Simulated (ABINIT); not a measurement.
# Bands of AlN along high-symmetry lines

AlN in the hexagonal space group P6₃/mmc, with a = 3.312 Å and c = 4.188 Å. These bands were taken from an LDA calculation by ABINIT (a plane-wave cutoff of 980 eV). Dots are the computed points. Zero is the top of the valence band.

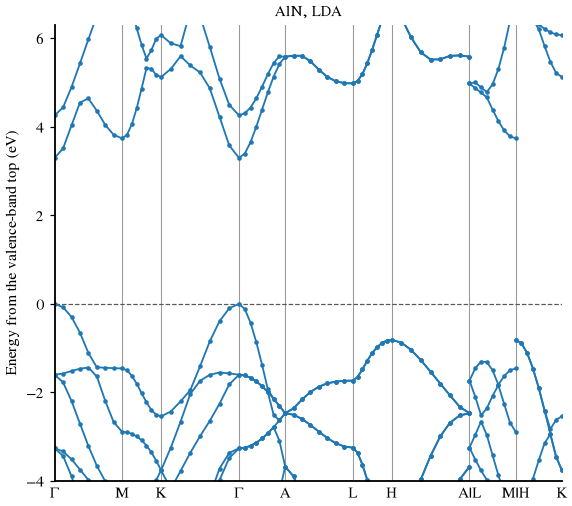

**Where on the path does the valence band peak?** At Γ.

**Where is the bottom of the conduction band?** At Γ.

**Is the gap on this path direct, and how large is it?** Direct, 3.30 eV.

LDA as a rule gives too small a gap, so the measured one is probably larger. This is not the usual form of AlN, which has the space group P6₃mc.

Measured cost of this study's runs, whether or not they are used above (ABINIT, LDA, AlN, 4 atoms, cutoff 36 Ha), all on 4 MPI ranks of Arm Neoverse V1, shared host:

| run | k-mesh | wall time |
| --- | --- | --- |
| SCF | 6×6×6 | 10 s |
| bands | – | 16 s |

Each time is that of one step. Some steps read the files of earlier runs, which need not all be listed here.
